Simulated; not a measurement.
# Quasiparticle gap of CaTiO3 (Perovskite), part 2 of 2

Aim: the quasiparticle gap of CaTiO3 (Perovskite), starting from LDA.

LDA, then G0W0 on it, plane waves, PAW. Known limits of the many-body steps: finite bands, screening cutoff and k mesh; no spin-orbit coupling in G0W0.

So far. Step 2 (Bands along the symmetry lines): Over mesh and path the gap is 2.337 eV, direct, at k = Γ.

In doubt: masses and optical values from hybrid runs of this build are listed as unsure (in some of the runs), which bears on the screening that GW takes from such a start.

## (3) One-shot GW

G0W0 replaces the xc potential by a self-energy built once from the orbitals of the start. Levels are corrected in the window of bands that the input names, at points of the mesh.

This step: G0W0 on LDA, plane waves, PAW.

input.yaml reads:

```yaml
crystal:
  lattice:
    - [5.44, 0.0, 0.0]
    - [0.0, 7.639, 0.0]
    - [0.0, 0.0, 5.38]
  atoms:
    - { symbol: Ca, position: [0.0356, 0.25, 0.00648] }
    - { symbol: Ca, position: [0.9644, 0.75, 0.99352] }
    - { symbol: Ca, position: [0.4644, 0.75, 0.50648] }
    - { symbol: Ca, position: [0.5356, 0.25, 0.49352] }
    - { symbol: Ti, position: [0.5, 0.0, 0.0] }
    - { symbol: Ti, position: [0.5, 0.5, 0.0] }
    - { symbol: Ti, position: [0.0, 0.0, 0.5] }
    - { symbol: Ti, position: [0.0, 0.5, 0.5] }
    - { symbol: O, position: [0.9839, 0.25, 0.5711] }
    - { symbol: O, position: [0.0161, 0.75, 0.4289] }
    - { symbol: O, position: [0.5161, 0.75, 0.0711] }
    - { symbol: O, position: [0.4839, 0.25, 0.9289] }
    - { symbol: O, position: [0.2888, 0.0373, 0.2897] }
    - { symbol: O, position: [0.7112, 0.5373, 0.7103] }
    - { symbol: O, position: [0.2112, 0.9627, 0.7897] }
    - { symbol: O, position: [0.7888, 0.4627, 0.2103] }
    - { symbol: O, position: [0.7112, 0.9627, 0.7103] }
    - { symbol: O, position: [0.2888, 0.4627, 0.2897] }
    - { symbol: O, position: [0.7888, 0.0373, 0.2103] }
    - { symbol: O, position: [0.2112, 0.5373, 0.7897] }
kpoints:
  mp_grid: { grid: [4, 2, 4] }
hamiltonian:
  xc: lda
scf:
  occupations: { method: fixed }
gw:
  n_empty_bands: 932
  ecut_chi: 150.0
  qp_bands: [v4, c4]
  qp_kpoints: band_edges
  screening: { model: contour_deformation }
```

Started as:

```console
$ dft run input.yaml --threads 8 --pin off --max-ram 55296MiB --backend cuda --events-out ev --progress --plain --runs-dir out --devices 1 --max-vram 24GiB
```

Numbers of over 12 decimals in the logs are rounded to 6 here.

The program printed:

```text
GPUs: using 1 of 1 available (devices: 1).
[...]
concurrent solve slots: 6 of 8 are kept, ahead of what memory takes: no pass of the eigensolver takes more rounds on 6
[...]
GPU FFT provider: cuFFT
GPU libraries: cuBLAS 13.8.2, cuFFT 12.4.0, cuSOLVER 12.3.4
Crystal: 20 atoms, lattice volume = 223.572 Å³
Basis set: ecut = 420 eV, 4351 PW (Γ)
Bands: 100, of which v1, the nominal top of the filled ones, is band 80 counted from 1 (79 counted from 0)
Symmetry: 8 space group operations
[...]
k-points: 18 of 32
[...]
GPU buffer pool allocated for 77760 grid points (all kernels)
[...]
SCF iter   1: F=—  HF=-23590.719344 eV  |F-HF|=—  |Δ(HF+E_count)|=         —  Δρ=2.01e-2  dr2=8.55e-1  ethr=1.77e-3  ⟨swp⟩=4.1  Hψ=6317  notcnv=0  defer=286
[...]
SCF iter   8: F=-23590.529472 eV  HF=-23590.529472 eV  |F-HF|=2.44e-8  |Δ(HF+E_count)|=   1.34e-7  Δρ=4.55e-6  dr2=5.69e-8  ethr=6.25e-11  ⟨swp⟩=11.4  Hψ=8095  notcnv=0
SCF 1 converged in 8 iterations: F = -23590.529472 eV  dr2 = 5.69e-8
[...]
NSCF: frozen V_eff on 18 k-points
the band table was solved once the SCF had ended and its energy, with any forces and stress, was formed, with the checks that follow a solve (6713 applications of the Hamiltonian). They found nothing against the state; the energy, forces and stress were not computed again (output.eigenvalues in the input reference)
[...]
G₀W₀ screening: q 1/18
[... further progress lines ...]
SCF converged after 8 iterations
Free energy (F): -23590.529472 eV
[...]
Internal energy: -23590.529472 eV  (E = F + TS)
E sigma→0 (E₀):  -23590.529472 eV
Fermi energy:    8.668757 eV
[...]
--- Band table (eV; the first three rows and the last of 18) ---
  k-point 0: bands = [... 76 lower, 8.5844, 8.6160, 8.6427, 8.6688, 11.0024, 11.0094, 11.0906, 11.2290, ... 16 higher]
  k-point 1: bands = [... 76 lower, 8.4735, 8.5109, 8.5138, 8.5848, 11.3194, 11.3624, 11.5250, 11.6407, ... 16 higher]
  k-point 2: bands = [... 76 lower, 8.2450, 8.2450, 8.3980, 8.3980, 11.9601, 11.9601, 11.9960, 11.9960, ... 16 higher]
  k-point 17: bands = [... 76 lower, 8.3373, 8.3373, 8.3373, 8.3373, 11.9942, 11.9942, 11.9942, 11.9942, ... 16 higher]
--- G₀W₀: contour deformation, 7 samples at zero and on the imaginary axis and 1 off it, 32 q-points, 932 empty bands' worth ---
  eigenvalues of the whole cell's RPA ε∞ on this k-mesh (on a slab, of 1 + 4πα/V) = 6.2154, 6.3271, 6.4713; static W/v taken at q = 0 is 0.157154
  gw.qp_kpoints: band_edges: 18 of 18 stored k-points solved, in 1 pass; an edge of the gap read off the rows below is read off those points alone
    ik  band        ε_KS         Σx   Σc(E_QP)       V_xc       Z   E_QP_lin       E_QP  E_QP is
     0    77      8.5844   -26.1137     4.3520   -21.4714  0.7252     8.2926     8.2942  root
     0    78      8.6160   -25.7956     4.6168   -20.8677  0.7137     8.3028     8.3049  root
     0    79      8.6427   -26.1834     4.3636   -21.5288  0.7248     8.3502     8.3518  root
     0    80      8.6688   -26.1982     4.3417   -21.5714  0.7258     8.3822     8.3837  root
     0    81     11.0024   -12.8215    -6.7450   -21.0382  0.7352    12.5213    12.4741  root
     0    82     11.0094   -13.2284    -6.5356   -21.1955  0.7337    12.4844    12.4409  root
     0    83     11.0906   -13.0603    -6.6815   -21.1934  0.7329    12.5881    12.5422  root
     0    84     11.2290   -13.1644    -6.9917   -21.6359  0.7272    12.7598    12.7087  root
     1    77      8.4735   -25.4605     4.5357   -20.6177  0.7145     8.1644     8.1664  root
     1    78      8.5109   -25.3759     4.4801   -20.5951  0.7151     8.2083     8.2102  root
     1    79      8.5138   -25.3684     4.4735   -20.5956  0.7168     8.2125     8.2144  root
     1    80      8.5848   -25.8604     4.5965   -20.9505  0.7156     8.2694     8.2715  root
     1    81     11.3194   -13.4133    -6.6314   -21.4822  0.7285    12.8046    12.7569  root
     1    82     11.3624   -13.7078    -6.4757   -21.5844  0.7265    12.8083    12.7633  root
     1    83     11.5250   -13.4265    -6.6969   -21.5507  0.7252    13.0008    12.9524  root
     1    84     11.6407   -13.7106    -6.9214   -22.0770  0.7192    13.1382    13.0858  root
     2    77      8.2450   -25.2372     4.5543   -20.3679  0.7113     7.9277     7.9300  root
     2    78      8.2450   -25.2372     4.5543   -20.3679  0.7113     7.9277     7.9300  root
     2    79      8.3980   -25.3746     4.4824   -20.5816  0.7140     8.0853     8.0874  root
     2    80      8.3980   -25.3746     4.4824   -20.5816  0.7140     8.0853     8.0874  root
     2    81     11.9601   -14.0703    -6.8349   -22.3252  0.7134    13.4361    13.3801  root
     2    82     11.9601   -14.0703    -6.8349   -22.3252  0.7134    13.4361    13.3801  root
     2    83     11.9960   -14.3876    -6.6769   -22.4489  0.7115    13.4337    13.3804  root
     2    84     11.9960   -14.3876    -6.6769   -22.4489  0.7115    13.4337    13.3804  root
     3    77      8.4736   -25.9382     4.3729   -21.2734  0.7223     8.1800     8.1817  root
     3    78      8.4736   -25.9382     4.3729   -21.2734  0.7223     8.1800     8.1817  root
     3    79      8.5644   -25.5871     4.5219   -20.7696  0.7157     8.2670     8.2688  root
     3    80      8.5644   -25.5871     4.5219   -20.7696  0.7157     8.2670     8.2688  root
     3    81     11.1307   -13.1096    -6.8221   -21.3966  0.7307    12.6436    12.5956  root
     3    82     11.1307   -13.1096    -6.8221   -21.3966  0.7307    12.6436    12.5956  root
     3    83     11.8987   -14.0386    -6.6664   -22.1129  0.7168    13.3582    13.3066  root
     3    84     11.8987   -14.0386    -6.6664   -22.1129  0.7168    13.3582    13.3066  root
     4    77      8.3732   -25.4078     4.4411   -20.6699  0.7158     8.0745     8.0764  root
     4    78      8.3732   -25.4078     4.4411   -20.6699  0.7158     8.0745     8.0764  root
     4    79      8.5262   -25.5421     4.5247   -20.7108  0.7153     8.2176     8.2195  root
     4    80      8.5262   -25.5421     4.5247   -20.7108  0.7153     8.2176     8.2195  root
     4    81     11.5802   -13.6041    -6.7714   -21.8063  0.7224    13.0607    13.0110  root
     4    82     11.5802   -13.6041    -6.7714   -21.8063  0.7224    13.0607    13.0110  root
     4    83     12.0236   -13.8649    -6.8953   -22.1799  0.7139    13.4980    13.4432  root
     4    84     12.0236   -13.8649    -6.8953   -22.1799  0.7139    13.4980    13.4432  root
[...]
16    81     12.0977   -14.1087    -6.9229   -22.4456  0.7105    13.5673    13.5116  root
    16    82     12.0977   -14.1087    -6.9229   -22.4456  0.7105    13.5673    13.5116  root
    16    83     12.0977   -14.1087    -6.9229   -22.4456  0.7105    13.5673    13.5116  root
    16    84     12.0977   -14.1087    -6.9229   -22.4456  0.7105    13.5673    13.5116  root
    17    77      8.3373   -25.3215     4.5389   -20.4654  0.7125     8.0178     8.0200  root
    17    78      8.3373   -25.3215     4.5389   -20.4654  0.7125     8.0178     8.0200  root
    17    79      8.3373   -25.3215     4.5389   -20.4654  0.7125     8.0178     8.0200  root
    17    80      8.3373   -25.3215     4.5389   -20.4654  0.7125     8.0178     8.0200  root
    17    81     11.9942   -14.2726    -6.8105   -22.4927  0.7119    13.4577    13.4038  root
    17    82     11.9942   -14.2726    -6.8105   -22.4927  0.7119    13.4577    13.4038  root
    17    83     11.9942   -14.2726    -6.8105   -22.4927  0.7119    13.4577    13.4038  root
    17    84     11.9942   -14.2726    -6.8105   -22.4927  0.7119    13.4577    13.4038  root
```

The job ended after 51 s (1 × NVIDIA H100 80GB HBM3 with 8 threads of AMD EPYC 7R13 (Zen 3), shared host; peak memory 5.1 GiB).

Numbers from this step:

| Property | Result |
| --- | --- |
| bands summed | 1012 |
| RPA ε∞ on this mesh (eigenvalues) | 6.215, 6.327, 6.471 |
| plane waves in the screening matrix | 923 |
| q-points in the mesh | 32 |
| G0W0 gap over the corrected points | 4.057 eV |
| k of the valence top | 0, 0, 0 |
| k of the conduction bottom | 0, 0, 0 |
| starting gap on the mesh | 2.334 eV |
| Z at the valence top | 0.7258 |
| Z at the conduction bottom | 0.7337 |
| least direct G0W0 gap over the corrected points | 4.057 eV |

Over all 18 irreducible mesh points the G0W0 gap is 4.057 eV, direct, at k = Γ. The LDA gap of this run on the mesh is 2.334 eV. Other states bound it: the two that bound the G0W0 gap lie 2.341 eV apart in LDA, so state for state the correction is 4.057 − 2.341 = +1.716 eV, while gap against gap it is 4.057 − 2.334 = +1.723 eV. The start of this run differs from the step before in mesh (4×4×4 and 4×2×4).

Labels follow the order of the start: v1 is the top filled band, c1 the lowest empty one; levels that stay degenerate share a row, the window can cut a multiplet, doubted levels are not marked in this list, bands outside the window were not corrected, and the list may be a part of the corrected levels. Levels before and after the correction, in eV, zero at the valence-band top of each column:

|  | conduction bottom | valence top |
| --- | --- | --- |
| Kohn-Sham | 2.33 | 0.00 |
| G0W0 | 4.06 | 0.00 |

|  | level | occupation | energy (eV) |
| --- | --- | --- | --- |
| Kohn-Sham | Γ v4 | 2 | -0.084 |
| Kohn-Sham | Γ v3 | 2 | -0.053 |
| Kohn-Sham | Γ v2 | 2 | -0.026 |
| Kohn-Sham | Γ v1 | 2 | 0.000 |
| Kohn-Sham | Γ c1 | 0 | 2.334 |
| Kohn-Sham | Γ c2 | 0 | 2.341 |
| Kohn-Sham | Γ c3 | 0 | 2.422 |
| Kohn-Sham | Γ c4 | 0 | 2.560 |
| G0W0 | Γ v4 | 2 | -0.089 |
| G0W0 | Γ v3 | 2 | -0.079 |
| G0W0 | Γ v2 | 2 | -0.032 |
| G0W0 | Γ v1 | 2 | 0.000 |
| G0W0 | Γ c1 | 0 | 4.090 |
| G0W0 | Γ c2 | 0 | 4.057 |
| G0W0 | Γ c3 | 0 | 4.159 |
| G0W0 | Γ c4 | 0 | 4.325 |

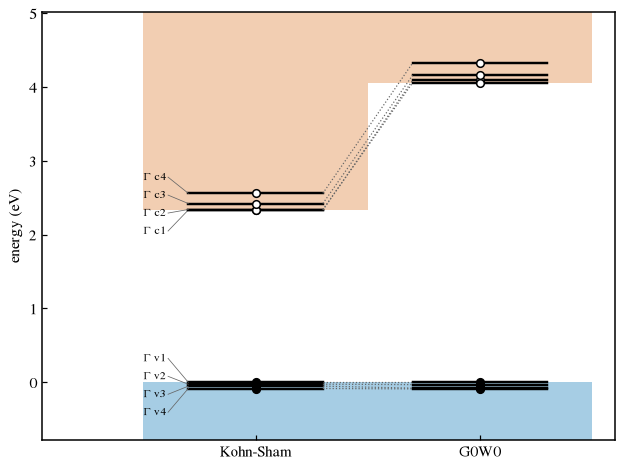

Levels before and after the correction. Shaded: valence and conduction bands. Filled marks are occupied levels, open marks empty ones.

The parts of the quasiparticle energy for the two states that bound the G0W0 gap, in eV on the run's own scale (QP = start + Σx + Σc − Vxc, with Σc at the quasiparticle energy):

| edge | k | band | start | Σx | Σc | Vxc | Z | QP |
| --- | --- | --- | --- | --- | --- | --- | --- | --- |
| valence top | Γ | 80 | 8.669 | −26.198 | 4.342 | −21.571 | 0.726 | 8.384 |
| conduction bottom | Γ | 82 | 11.009 | −13.228 | −6.536 | −21.195 | 0.734 | 12.441 |

## (4) The runs together

Each gap is the least one over the points named; times are wall times on shared hosts, not benchmarks. A G0W0 time includes the run's own self-consistent start. Rows marked * are further runs, not shown as steps, whose inputs differ from the G0W0 step on the same start in the columns given; solver thresholds can differ too. Rows marked ? have an edge level that the program doubts.

| level | mesh | files, cutoff | bands summed, screening | points | gap (eV) | valence top | conduction bottom | least direct gap (eV) | time |
| --- | --- | --- | --- | --- | --- | --- | --- | --- | --- |
| LDA | 4×4×4 | soft_2 PAW, 420 eV | - | mesh and path | 2.337 | Γ | Γ | 2.337 | 3 s |
| G0W0@LDA*? | 4×2×4 | soft_2 PAW, 420 eV | 233, 45 eV | all 18 irreducible mesh points | 4.274 | Γ | Γ | 4.274 | 12 s |
| G0W0@LDA* | 4×2×4 | soft_2 PAW, 420 eV | 513, 90 eV | all 18 irreducible mesh points | 4.039 | Γ | Γ | 4.039 | 20 s |
| G0W0@LDA | 4×2×4 | soft_2 PAW, 420 eV | 1012, 150 eV | all 18 irreducible mesh points | 4.057 | Γ | Γ | 4.057 | 51 s |
| G0W0@LDA* | 2×2×2 | soft_2 PAW, 420 eV | 513, 90 eV | all 8 irreducible mesh points | 3.974 | Γ | Γ | 3.974 | 5.6 s |
| G0W0@LDA* | 4×2×4 | soft_2 PAW, 420 eV | 513, 90 eV, plasmon pole | all 18 irreducible mesh points | 4.092 | Γ | Γ | 4.092 | 38 s |

## (5) Outcome

- LDA gap over mesh and path: 2.337 eV, direct, at k = Γ
- G0W0@LDA gap over all 18 irreducible mesh points: 4.057 eV, direct, at k = Γ
- GW settings: 4×2×4 mesh, 932 empty bands, screening to 150 eV
- known limits: finite bands, screening cutoff and k mesh; no spin-orbit coupling in G0W0

**Reading.** Over all 18 irreducible mesh points the G0W0 gap is 4.057 eV, direct, at k = Γ. The LDA gap of this run on the mesh is 2.334 eV. Other states bound it: the two that bound the G0W0 gap lie 2.341 eV apart in LDA, so state for state the correction is 4.057 − 2.341 = +1.716 eV, while gap against gap it is 4.057 − 2.334 = +1.723 eV. The valence state moves by 8.384 − 8.669 = −0.285 eV and the conduction state by 12.441 − 11.009 = +1.432 eV, on the run's own scale; how far single levels stand from their limit in bands is not shown. Both edges that LDA shows over mesh and path lie at k points where levels were corrected. Levels at other points were not corrected, so a lower G0W0 gap elsewhere in the zone is not ruled out. From 233 bands and 45 eV to 1012 bands and 150 eV the gap moves by 4.057 − 4.274 = −0.217 eV (rung by rung 4.274, 4.039, 4.057 eV); bands and screening cutoff rise together, so their parts are not told apart. An edge row is in doubt in the run with 233 bands, so no limit is drawn and it is not known. With the 2×2×2 mesh in place of the 4×2×4 mesh and all else as in the G0W0@LDA row with 513 bands, the gap differs by 3.974 − 4.039 = −0.065 eV, and that of the start by 2.295 − 2.334 = −0.039 eV. With the plasmon pole model in place of the contour deformation model and all else as in the G0W0@LDA row with 513 bands, the gap differs by 4.092 − 4.039 = +0.053 eV. G0W0 on other starts in this series, not shown as steps and not all at these settings: 4.365 eV on HSE06 (4×2×4, soft_2 PAW, 513 bands, 90 eV) and 4.629 eV on PBE0 (4×2×4, soft_2 PAW, 513 bands, 90 eV). The G0W0 runs are scalar-relativistic. G0W0@LDA runs of this series with other atomic data on the same mesh, not shown as steps, give 4.036 eV (hard PAW, 930 eV, 513 bands, screening to 90 eV; the table's row with the same empty bands and screening cutoff has 4.039 eV); where bands and cutoffs differ too, the part of the files is not isolated.

[Paths, hosts, dates, memory and timing lines, banners, echoed tables and standing remarks are left out of the program output.]

[Logs are printed without paths, hosts, clocks, repeated set-up lines and the standing remarks that a program may print on its own settings, such as how far it seeks lower states.]

[Runs of the session that timed out or met a known fault of the program may be left out.]

[Cells called generated may have been cut or substituted from an entry of the Crystallography Open Database or the Materials Project.]

[Hosts, paths, dates, database ids (printed as entryN), source tags and the programs' standing remarks are cut or masked in the printed files.]

[Where an RPA ε∞ is given, it is that of the G0W0 mesh and is not shown converged in it. Names of k-points follow the symmetry that the program found, which can be lower than the space group named. Band edges on a path are those of the sampled points; other points can move an edge, and change direct to indirect where valleys lie close.]

[Hybrid gaps are those of their k-mesh and are not shown converged in it.]
